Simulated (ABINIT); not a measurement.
# LiBr (Fm-3m): G0W0 with ABINIT, start to end, part 2 of 2

Aim: the G0W0 gap of LiBr (Fm-3m) on PBE with spin-orbit coupling, step by step.

ABINIT 10.8.3; PBE and many-body steps on it, plane waves. Known limits of the many-body steps: not at the basis limit; screening head approximate; coarse k mesh.

So far. Step 2 (Ground state): The gap is direct, at Γ. Step 3 (Bands along the symmetry lines): The gap is 4.761 eV, as in the run before at this level.

## 4. Empty states on the mesh, 4×4×4 mesh, 92 bands

Level of this step: DFT, PBE with spin-orbit coupling, plane waves, norm-conserving pseudopotentials (ABINIT).

The sums over transitions need many empty states on a uniform mesh; this step solves for them.

Input file run.abi:

```
acell 3*1.0 Angstrom
rprim 
  0.000000000000 2.750650000000 2.750650000000
  2.750650000000 0.000000000000 2.750650000000
  2.750650000000 2.750650000000 0.000000000000
ntypat 2
znucl 3 35
natom 2
typat 1 2
xred 
  0.000000000000 0.000000000000 0.000000000000
  0.500000000000 0.500000000000 0.500000000000
pp_dirpath "pseudos"
pseudos "Li.upf, Br.upf"
ecut 33
nspinor 2
ngkpt 4 4 4
nshiftk 1
shiftk 0 0 0
kptopt 1
chksymbreak 0
iscf -2
irdden 1
istwfk *1
nband 92
nbdbuf 8
tolwfr 1e-09
nstep 60
prtvol 0
indata_prefix "in"
outdata_prefix "out"
tmpdata_prefix "tmp"
```

Command:

```sh
$ OMP_NUM_THREADS=1 mpirun -n 4 abinit run.abi > log
```

Numbers of over 12 decimals in the logs are rounded to 6 here.

Output:

```text
.Version 10.8.3 of ABINIT. v10.8.2 released Aug 2026.

 Symmetries : space group Fm -3 m (#225); Bravais cF (face-center cubic)
[... echo of the input left out ...]
== DATASET  1 ==================================================================
-   mpi_nproc: 4, omp_nthreads: 1 (-1 if OMP is not activated)

--- !DatasetInfo
iteration_state: {dtset: 1, }
dimensions: {natom: 2, nkpt: 8, mband: 92, nsppol: 1, nspinor: 2, nspden: 1, mpw: 2637, }
cutoff_energies: {ecut:  33.0, pawecutdg:  -1.0, }
electrons: {nelect:   1.00000000E+01, charge:   0.00000000E+00, occopt:   1.00000000E+00, tsmear:   1.00000000E-02, }

 Real(R)+Recip(G) space primitive vectors, cartesian coordinates (Bohr,Bohr^-1):
 R(1)=  0.0000000  5.1979752  5.1979752  G(1)= -0.0961913  0.0961913  0.0961913
 R(2)=  5.1979752  0.0000000  5.1979752  G(2)=  0.0961913 -0.0961913  0.0961913
 R(3)=  5.1979752  5.1979752  0.0000000  G(3)=  0.0961913  0.0961913 -0.0961913
 Unit cell volume ucvol=  2.8088762E+02 bohr^3
 Angles (23,13,12)=  6.00000000E+01  6.00000000E+01  6.00000000E+01 degrees

 getcut: wavevector=  0.0000  0.0000  0.0000  ngfft=  40  40  40
         ecut(hartree)=     33.000   => boxcut(ratio)=   2.10421

--- Pseudopotential description ------------------------------------------------
- Li Generated using ONCVPSP code by D. R. Hamann
-  3.00000   3.00000  180418                  znucl, zion, pspdat
12 -101130 1 -1 1944                          pspcod,pspxc,lmax,lloc,mmax
     nproj     2     2     0     0
     spin-orbit psp
        nprojso     3     0     0
  pspatm : epsatm=    2.74388100
         --- l  ekb(1:nproj) -->
             0   -4.951545   -1.544799
             1   -2.250662   -0.474686
  spin-orbit 1    0.001498   -0.000454    0.000195
 pspatm: atomic psp has been read  and splines computed

- Br Generated using ONCVPSP code by D. R. Hamann
- 35.00000   7.00000  180423                  znucl, zion, pspdat
12 -101130 2 -1 1110                          pspcod,pspxc,lmax,lloc,mmax
     nproj     2     3     3     0
     spin-orbit psp
        nprojso     4     4     0
  pspatm : epsatm=   11.65225461
         --- l  ekb(1:nproj) -->
             0    0.878030    8.455347
             1    5.296960    0.884184    0.010490
             2    2.601663    0.386433    0.000588
  spin-orbit 1    0.408712   -0.253934    0.061012   -0.000372
  spin-orbit 2    0.108928   -0.011508    0.005488   -0.000068
 pspatm: atomic psp has been read  and splines computed

--------------------------------------------------------------------------------

================================================================================
 prteigrs : about to open file out_EIG
 Non-SCF case, kpt    1 (  0.00000  0.00000  0.00000), residuals and eigenvalues=
  5.91E-10  7.22E-10  3.68E-11  9.54E-11  8.83E-11  9.10E-11  8.87E-11  1.05E-10
  1.17E-10  2.03E-10  5.10E-11  6.50E-10  3.13E-11  1.65E-10  2.75E-10  5.32E-10
  1.98E-10  8.12E-10  3.81E-10  6.58E-10  5.62E-11  2.11E-10  2.48E-10  4.08E-10
[...]
1.19E-08  4.20E-08  7.23E-08  3.72E-07
 -1.6072E+00 -1.6072E+00 -4.7055E-01 -4.7055E-01  9.4390E-03  9.4390E-03
  2.9438E-02  2.9438E-02  2.9438E-02  2.9438E-02  2.0441E-01  2.0441E-01
  4.0921E-01  4.0921E-01  4.0921E-01  4.0921E-01  4.0973E-01  4.0973E-01
[...]
1.7397E+00  1.7397E+00  1.8122E+00  1.8122E+00  1.8122E+00  1.8122E+00
  1.8122E+00  1.8122E+00  1.8442E+00  1.8442E+00  1.8442E+00  1.8442E+00
  1.8442E+00  1.8442E+00
 prteigrs : prtvol=0 or 1, do not print more k-points.

--- !ResultsGS
iteration_state: {dtset: 1, }
comment   : Summary of ground state results
lattice_vectors:
- [  0.0000000,   5.1979752,   5.1979752, ]
- [  5.1979752,   0.0000000,   5.1979752, ]
- [  5.1979752,   5.1979752,   0.0000000, ]
lattice_lengths: [   7.35105,    7.35105,    7.35105, ]
lattice_angles: [ 60.000,  60.000,  60.000, ] # degrees, (23, 13, 12)
lattice_volume:   2.8088762E+02
convergence: {deltae:  0.000E+00, res2:  0.000E+00, residm:  9.949E-10, diffor:  0.000E+00, }
etotal    :  -2.30526189E+01
entropy   :   0.00000000E+00
fermie    :   2.94384141E-02
cartesian_stress_tensor: null
pressure_GPa: null
xred      :
- [  0.0000E+00,   0.0000E+00,   0.0000E+00, Li]
- [  5.0000E-01,   5.0000E-01,   5.0000E-01, Br]
cartesian_forces: null
force_length_stats: {min: null, max: null, mean: null, }

 Integrated electronic density in atomic spheres:
 ------------------------------------------------
 Atom  Sphere_radius  Integrated_density
    1        2.00000          2.15256819
    2        2.00000          4.27228199
================================================================================

 ----iterations are completed or convergence reached----

 Mean square residual over all n,k,spin=   39.616E-11; max=  99.491E-11
 reduced coordinates (array xred) for    2 atoms
       0.000000000000      0.000000000000      0.000000000000
       0.500000000000      0.500000000000      0.500000000000

 cartesian coordinates (angstrom) at end:
    1      0.000000     0.000000     0.000000
    2      2.750650     2.750650     2.750650
 length scales=  1.889726125908  1.889726125908  1.889726125908 bohr
              =  1.000000000000  1.000000000000  1.000000000000 angstroms
 prteigrs : about to open file out_EIG
 Eigenvalues (hartree) for nkpt=   8  k points:
 kpt#   1, nband= 92, wtk=  0.01563, kpt=  0.0000  0.0000  0.0000 (reduced coord)
[...]
1.73050    1.73050    1.73144    1.73144    1.73144    1.73144    1.73975    1.73975
   1.81224    1.81224    1.81224    1.81224    1.81224    1.81224    1.84419    1.84419
   1.84419    1.84419    1.84419    1.84419
 prteigrs : prtvol=0 or 1, do not print more k-points.

== END DATASET(S) ==============================================================
================================================================================

 -outvars: echo values of variables after computation  --------
            nband          92
             nkpt           8
          spgroup         225
 [... the other variables as echoed above ...]

 Calculation completed.
```

Wall time 30 s (4 MPI ranks of Intel Xeon Platinum 8488C (Sapphire Rapids), shared host); peak memory 0.36 GiB.

This step gave:

- gap: 4.761 eV
- k of the valence top: 0, 0, 0
- k of the conduction bottom: 0, 0, 0
- least direct gap: 4.761 eV
- k points computed: 8
- lowest point of the top converged band, above the valence top: 46.61 eV

On this mesh the gap is 4.761 eV.

## 5. Screening, 4×4×4 mesh, 84 bands, screening to 119.7 eV

The RPA dielectric matrix is built and inverted for each q.

This step: RPA screening on PBE with spin-orbit coupling, plane waves, norm-conserving pseudopotentials.

Changes to run.abi since step 4:

```diff
@@ -21,10 +21,11 @@
 chksymbreak 0
-iscf -2
-irdden 1
 istwfk *1
-nband 92
-nbdbuf 8
-tolwfr 1e-09
-nstep 60
-prtvol 0
+occopt 1
+irdwfk 1
+optdriver 3
+nband 84
+ecuteps 4.4
+inclvkb 0
+awtr 1
+symchi 1
 indata_prefix "in"
```

Output:

```text
.Version 10.8.3 of ABINIT. v10.8.2 released Aug 2026.

 Symmetries : space group Fm -3 m (#225); Bravais cF (face-center cubic)
[... echo of the input left out ...]
== DATASET  1 ==================================================================
-   mpi_nproc: 4, omp_nthreads: 1 (-1 if OMP is not activated)

--- !DatasetInfo
iteration_state: {dtset: 1, }
dimensions: {natom: 2, nkpt: 8, mband: 84, nsppol: 1, nspinor: 2, nspden: 1, mpw: 2637, }
cutoff_energies: {ecut:  33.0, pawecutdg:  -1.0, }
electrons: {nelect:   1.00000000E+01, charge:   0.00000000E+00, occopt:   1.00000000E+00, tsmear:   1.00000000E-02, }

 SCREENING: Calculation of the susceptibility and dielectric matrices

 Based on a program developped by R.W. Godby, V. Olevano, G. Onida, and L. Reining.
 Incorporated in ABINIT by V. Olevano, G.-M. Rignanese, and M. Torrent.
.Using double precision arithmetic ; gwpc =  8

[... cell and pseudopotentials left out ...]
--------------------------------------------------------------------------------

 ==== K-mesh for the wavefunctions ====
 Number of points in the irreducible wedge :     8
[... list of points left out ...]
 Together with 48 symmetry operations and time-reversal symmetry
 yields    64 points in the full Brillouin Zone.

 ==== Q-mesh for the screening function ====
 Number of points in the irreducible wedge :     8
[... list of points left out ...]
 Together with 48 symmetry operations and time-reversal symmetry
 yields    64 points in the full Brillouin Zone.

 setmesh: FFT mesh size selected  =    25x   25x   25
          total number of points  =        15625

 vcoul_init : cutoff-mode = AUXILIARY_FUNCTION
 q-points for optical limit:   1
     1)      0.000010    0.000020    0.000030

- screening: taking advantage of time-reversal symmetry
- Maximum band index for partially occupied states nbvw = 10
- Remaining bands to be divided among processors   nbcw = 74
- Number of bands treated by each node ~18

 Number of electrons calculated from density =   10.0000; Expected =   10.0000
 average of density, n =  0.035601
 r_s =    1.8857
 omega_plasma =   18.2008 [eV]

 calculating chi0 at frequencies [eV] :
  1    0.000000E+00    0.000000E+00
  2    0.000000E+00    1.820075E+01

--------------------------------------------------------------------------------
  q-point number  1        q = ( 0.000000, 0.000000, 0.000000) [r.l.u.]
--------------------------------------------------------------------------------
[... chi0 elements left out ...]
 For q-point:  0.000010 0.000020 0.000030
  dielectric constant =   3.2301
  dielectric constant without local fields =   3.8091

  Average fulfillment of the sum rule on Im[epsilon] for q-point    1 :     67.91  [%]
[... wings left out ...]
  q-point number  2        q = ( 0.250000, 0.000000, 0.000000) [r.l.u.]
--------------------------------------------------------------------------------
[... chi0 elements left out ...]
  Average fulfillment of the sum rule on Im[epsilon] for q-point    2 :     84.11  [%]

 [... 6 further q-points ...]
```

Wall time 19 s (4 MPI ranks); peak memory 0.83 GiB.

Numbers from this step:

- ε∞ with local fields, on this mesh, along the program's q direction: 3.230
- the same without local fields: 3.809
- plasma frequency: 18.20 eV
- plane waves in the screening matrix: 137

Local fields lower ε∞ by 15 %. On a Γ-centred mesh this coarse the value itself is usually too large, while a short band sum pulls it down.

## 6. Self-energy, 4×4×4 mesh, 84 bands, screening to 119.7 eV

The self-energy is evaluated for the states that the input lists, and the levels follow from it, in one-shot runs by the linearised quasiparticle equation.

This step: G0W0 on PBE with spin-orbit coupling, plane waves, norm-conserving pseudopotentials.

Changes to run.abi since step 5:

```diff
@@ -24,8 +24,15 @@
 irdwfk 1
-optdriver 3
+optdriver 4
 nband 84
+gwcalctyp 0
+ecutsigx 33
+symsigma 0
+nkptgw 1
+kptgw 
+  0.0000000000 0.0000000000 0.0000000000
+bdgw 
+  7 16
 ecuteps 4.4
-inclvkb 0
-awtr 1
-symchi 1
+irdscr 1
+ppmodel 1
 indata_prefix "in"
```

Output:

```text
.Version 10.8.3 of ABINIT. v10.8.2 released Aug 2026.

 Symmetries : space group Fm -3 m (#225); Bravais cF (face-center cubic)
[... echo of the input left out ...]
== DATASET  1 ==================================================================
-   mpi_nproc: 4, omp_nthreads: 1 (-1 if OMP is not activated)

--- !DatasetInfo
iteration_state: {dtset: 1, }
dimensions: {natom: 2, nkpt: 8, mband: 84, nsppol: 1, nspinor: 2, nspden: 1, mpw: 2637, }
cutoff_energies: {ecut:  33.0, pawecutdg:  -1.0, }
electrons: {nelect:   1.00000000E+01, charge:   0.00000000E+00, occopt:   1.00000000E+00, tsmear:   1.00000000E-02, }

 SIGMA: Calculation of the GW corrections

 Based on a program developped by R.W. Godby, V. Olevano, G. Onida, and L. Reining.
 Incorporated in ABINIT by V. Olevano, G.-M. Rignanese, and M. Torrent.
.Using double precision arithmetic ; gwpc =  8

[... cell and pseudopotentials left out ...]
--------------------------------------------------------------------------------

 ==== K-mesh for the wavefunctions ====
 Number of points in the irreducible wedge :     8
[... list of points left out ...]
 Together with 48 symmetry operations and time-reversal symmetry
 yields    64 points in the full Brillouin Zone.

 ==== Q-mesh for screening function ====
 Number of points in the irreducible wedge :     8
[... list of points left out ...]
 Together with 48 symmetry operations and time-reversal symmetry
 yields    64 points in the full Brillouin Zone.

 vcoul_init : cutoff-mode = AUXILIARY_FUNCTION
 q-points for optical limit:   1
     1)      0.000010    0.000020    0.000030
 setmesh: FFT mesh size selected  =    40x   40x   40
          total number of points  =        64000

 Number of electrons calculated from density =   10.0000; Expected =   10.0000
 average of density, n =  0.035601
 r_s =    1.8857
 omega_plasma =   18.2008 [eV]

 === KS Band Gaps ===
  >>>> For spin  1
   Minimum direct gap =   4.7613 [eV], located at k-point      :   0.0000  0.0000  0.0000
   Fundamental gap    =   4.7613 [eV], Top of valence bands at :   0.0000  0.0000  0.0000
                                       Bottom of conduction at :   0.0000  0.0000  0.0000
 SIGMA fundamental parameters:
 PLASMON POLE MODEL  1
 number of plane-waves for SigmaX                 2637
 number of plane-waves for SigmaC and W            137
 number of plane-waves for wavefunctions          2637
 number of bands                                    84
 number of independent spin polarizations            1
 number of spinorial components                      2
 number of k-points in IBZ                           8
 number of q-points in IBZ                           8
 number of symmetry operations                      48
 number of k-points in BZ                           64
 number of q-points in BZ                           64
 number of frequencies for dSigma/dE                 9
 frequency step for dSigma/dE [eV]                0.25
 number of omega for Sigma on real axis              0
 max omega for Sigma on real axis  [eV]           0.00
 zcut for avoiding poles [eV]                     0.10

 EPSILON^-1 parameters (SCR file):
 dimension of the eps^-1 matrix on file            137
 dimension of the eps^-1 matrix used               137
 number of plane-waves for wavefunctions          2637
 number of bands                                    84
 number of q-points in IBZ                           8
 number of frequencies                               2
 number of real frequencies                          1
 number of imag frequencies                          1

 matrix elements of self-energy operator (all in [eV])

 Perturbative Calculation

--- !SelfEnergy_ee
iteration_state: {dtset: 1, }
kpoint     : [   0.000,    0.000,    0.000, ]
spin       : 1
KS_gap     :    4.761
QP_gap     :    6.742
Delta_QP_KS:    1.981
data: !SigmaeeData |
     Band     E0 <VxcDFT>   SigX SigC(E0)      Z dSigC/dE  Sig(E)    E-E0       E
        7   0.801 -13.152 -16.666   2.128   0.810  -0.234 -14.275  -1.124  -0.323
        8   0.801 -13.152 -16.664   2.127   0.811  -0.234 -14.275  -1.123  -0.322
        9   0.801 -13.152 -16.652   2.123   0.810  -0.234 -14.268  -1.116  -0.315
       10   0.801 -13.152 -16.656   2.124   0.810  -0.234 -14.270  -1.118  -0.317
       11   5.562  -8.501  -4.279  -3.196   0.841  -0.189  -7.638   0.863   6.425
       12   5.562  -8.501  -4.279  -3.196   0.841  -0.189  -7.638   0.863   6.425
       13  11.135  -8.414  -3.720  -3.409   0.836  -0.197  -7.340   1.073  12.209
       14  11.135  -8.414  -3.720  -3.409   0.836  -0.197  -7.340   1.074  12.209
       15  11.135  -8.414  -3.719  -3.410   0.836  -0.197  -7.340   1.074  12.209
       16  11.135  -8.414  -3.721  -3.409   0.836  -0.197  -7.340   1.073  12.209

== END DATASET(S) ==============================================================
================================================================================

 -outvars: echo values of variables after computation  --------
           etotal      0.0000000000E+00
            nband          84
             nkpt           8
          spgroup         225
 [... the other variables as echoed above ...]

 Calculation completed.
```

The job ended after 31 s (4 MPI ranks; peak memory 0.85 GiB; 2.1 min of CPU time).

This step gave:

| Item | Value |
| --- | --- |
| G0W0 gap on the points computed | 6.74 eV |
| starting gap on the mesh | 4.761 eV |
| k of the valence top | 0, 0, 0 |
| k of the conduction bottom | 0, 0, 0 |
| Z at the valence top | 0.81 |
| Z at the conduction bottom | 0.841 |
| least direct G0W0 gap on the computed points | 6.74 eV |

The gap on the mesh goes from 4.76 eV to 6.74 eV, a correction of +1.98 eV.

Limits: finite bands, cutoff and mesh; screening head approximate; coarse k mesh. v1 is the top filled band, c1 the lowest empty one. Levels before and after the correction, in eV, zero at the valence-band top of each column:

|  | conduction bottom | valence top |
| --- | --- | --- |
| Kohn-Sham | 4.76 | 0.00 |
| G0W0 | 6.74 | 0.00 |

|  | level | energy (eV) |
| --- | --- | --- |
| Kohn-Sham | Γ v4-v3 | 0.000 |
| Kohn-Sham | Γ v2-v1 | 0.000 |
| Kohn-Sham | Γ c1-c2 | 4.761 |
| Kohn-Sham | Γ c3-c6 | 10.334 |
| G0W0 | Γ v4-v3 | -0.008 |
| G0W0 | Γ v2-v1 | 0.000 |
| G0W0 | Γ c1-c2 | 6.740 |
| G0W0 | Γ c3-c6 | 12.524 |

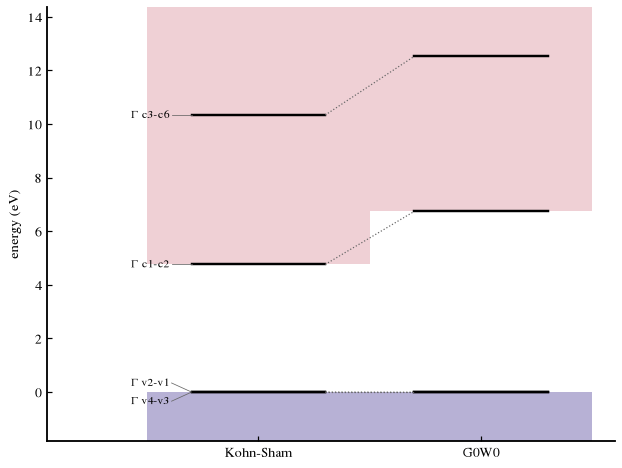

Levels before and after the correction. Shaded: valence and conduction bands.

## 7. Where the time went

Times are wall times on 4 MPI ranks of Intel Xeon Platinum 8488C (Sapphire Rapids), shared host, good to a factor of about two.

| step | time | share | memory (GiB) |
| --- | --- | --- | --- |
| ground state | 14 s | 13 % | 0.35 |
| bands along the symmetry lines | 15 s | 14 % | 0.34 |
| empty states on the mesh | 30 s | 27 % | 0.36 |
| screening | 19 s | 17 % | 0.83 |
| self-energy | 31 s | 28 % | 0.85 |

## 8. Outcome

| Property | Result |
| --- | --- |
| PBE gap | 4.76 eV, direct |
| G0W0 gap on the mesh | 6.74 eV |
| GW settings | 4×4×4 mesh, 84 bands, screening to 119.7 eV, Godby-Needs plasmon pole |
| known limits | not at the basis limit; screening head approximate; coarse k mesh |

G0W0 moves the gap on the mesh from 4.76 eV to 6.74 eV (+1.98 eV), with Z of 0.81 and 0.84 at the edges. Local fields lower the RPA ε∞ on this mesh from 3.81 to 3.23; a Γ-centred mesh this coarse tends to raise both, most where the direct gap is narrow, while a short band sum lowers them. Only 1 of the mesh's irreducible points was corrected, so a valley elsewhere could overtake. Bands and cutoff are finite, so the gap is not at the basis limit. The miss can reach some tenths of an eV and take either sign; the mesh is an error of its own. In the G0W0 run levels were corrected at 1 k point alone, so a gap called «on the mesh» is the least over those, and an edge elsewhere would be missed. The 4×4×4 mesh is coarse for this cell, which bears on the long-range parts of exchange and screening. The long-wavelength limit of the screening leaves out the non-local commutator, which shifts ε∞.

[Paths, hosts, dates, memory and timing lines, banners, echoed tables and standing remarks are left out of the program output.]

[Logs are printed without paths, hosts, clocks, repeated set-up lines and the standing remarks that a program may print on its own settings, such as how far it seeks lower states.]

[Runs of the session that timed out or met a known fault of the program may be left out.]

[Hosts, paths, dates, database ids (printed as entryN), source tags and the programs' standing remarks are cut or masked in the printed files.]

[G0W0 gaps are taken among the corrected bands and points alone; a level outside them can change the order at an edge.]

[Where the unnamed code stands beside ABINIT at settings called matched, ABINIT's density can come from a denser mesh and the files from another edition; pairs whose starting gaps differed by over 0.03 eV were left out, so agreement reads better than it is.]
